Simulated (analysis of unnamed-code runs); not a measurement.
# V_F in Rb₂PtF₆: formation energy and charge states

An F vacancy (V_F) in Rb₂PtF₆ (P3̄m1), in a supercell of 54 atoms, by PBEsol in Quantum ESPRESSO. Formation energies are given with chemical potentials of the pure elements. For F this is the F-rich limit, where the defect costs the most; other conditions shift all charge states alike. The solid line is the lowest formation energy, dotted lines continue each charge state, and the slope is the charge.

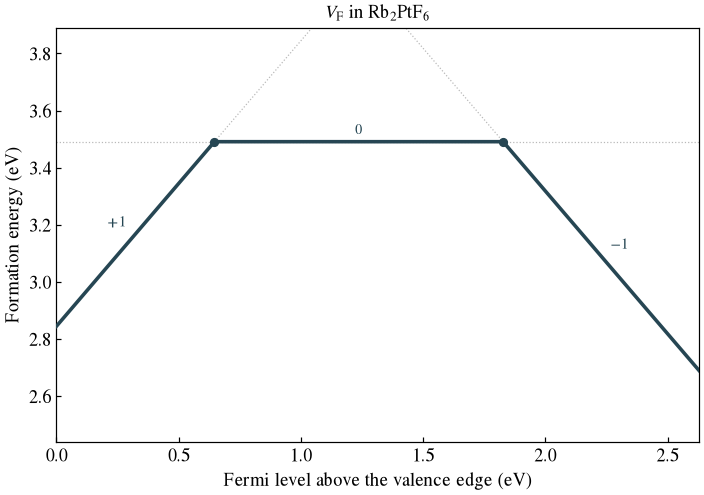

**Which charge state is the lowest with the Fermi level 2.1 eV above the valence edge, and what does the defect cost there?** −1, at 3.22 eV.

**Where is the level ε(+1/0)?** 0.65 eV above the valence edge, which is 1.98 eV below the conduction edge.

**Does it act as a donor or an acceptor when the Fermi level is in the middle of the gap?** Neither: it is neutral there.

Charge states from +1 to −1 were run. Charged states carry corrections for the periodic images and the potential's zero, of up to 0.39 eV. PBEsol gives a gap of 2.63 eV, probably less than the measured one, and it can misplace deep levels by several tenths of an eV. Whether Rb₂PtF₆ takes this structure at room conditions isn't tested here.

Values given without a source come from calculations.

Measured cost of this study's runs, whether or not they are used above (Rb12Pt6F35, 53 atoms), on shared hosts:

| program | run | level | charge | k-mesh | cutoff | hardware | wall time |
| --- | --- | --- | --- | --- | --- | --- | --- |
| unnamed code | relaxation of atoms | PBEsol | -1 | 1×1×1 | 420 eV | 2 threads of Arm Neoverse V2 | 3.7 min |
| unnamed code | relaxation of atoms | PBEsol, spin-polarised | 0 | 1×1×1 | 420 eV | 2 threads of Arm Neoverse V2 | 4.7 min |
| unnamed code | relaxation of atoms | PBEsol | +1 | 1×1×1 | 420 eV | 2 threads of Arm Neoverse V2 | 11 min |
